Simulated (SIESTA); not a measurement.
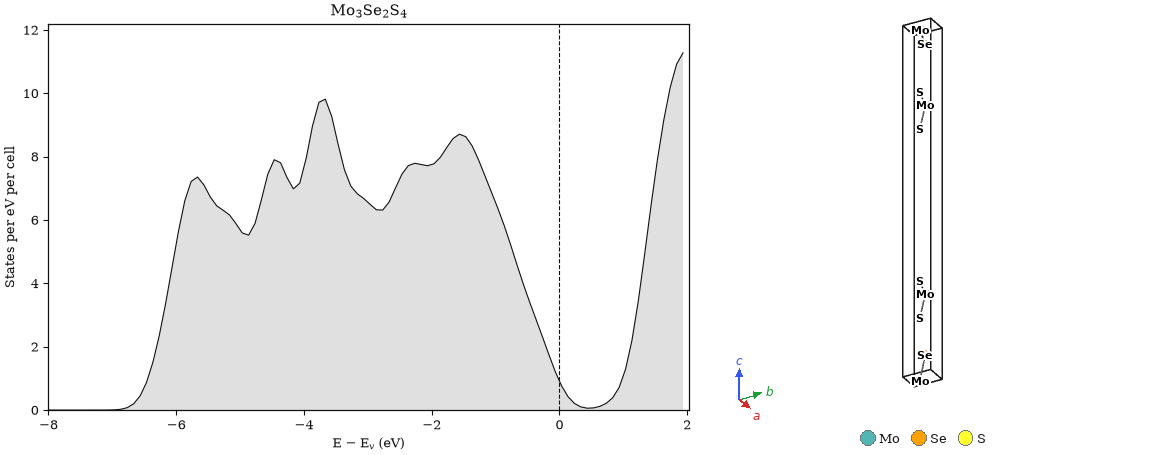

Density of states, beside the structure. Energies are counted from the top of the valence band. The DOS curve is built from the levels of the k mesh with Gaussians 0.55 eV wide, which also blur the band edges; ripples of that width can come from the mesh.

System: a slab of Mo₃Se₂S₄, 9 atoms in the cell.

```xyz
9
Lattice="3.2268 0.0000 0.0000 -1.6134 2.7945 0.0000 0.0000 0.0000 29.1295" Properties=species:S:1:pos:R:3 pbc="T T T"
Mo    1.6134    0.9315    0.0034
Mo    0.0000    1.8630    6.7303
Mo    0.0000    1.8630   22.3956
Se    0.0000    1.8630   27.4457
Se    0.0000    1.8630    1.6909
S     1.6134    0.9315    8.2690
S     1.6134    0.9315   23.9353
S     1.6134    0.9315    5.1905
S     1.6134    0.9315   20.8572
```

SIESTA 5.4.2; PBEsol, PseudoDojo 0.4 standard (PBEsol files), no spin polarisation, no spin-orbit coupling, 9×9×1 k mesh.

Metal or insulator, going by the density of states?

Answer. There is a gap; over the k points computed it is 0.89 eV (direct to within 0.02 eV).

The basis of atomic orbitals isn't converged, which shifts gaps and empty levels. Spin-orbit coupling is left out, which matters for Mo and Se. The spacing between the layers, which shifts such gaps, was taken as given. LDA, GGA and most meta-GGA functionals understate gaps.

Cost: the PBEsol band structure behind this (9 atoms in its input) took 3.3 min (wall time) on one thread of Arm Neoverse V1. The command was `siesta Mo3Se2S4.fdf > Mo3Se2S4.out 2>&1`. The host was shared with other jobs.
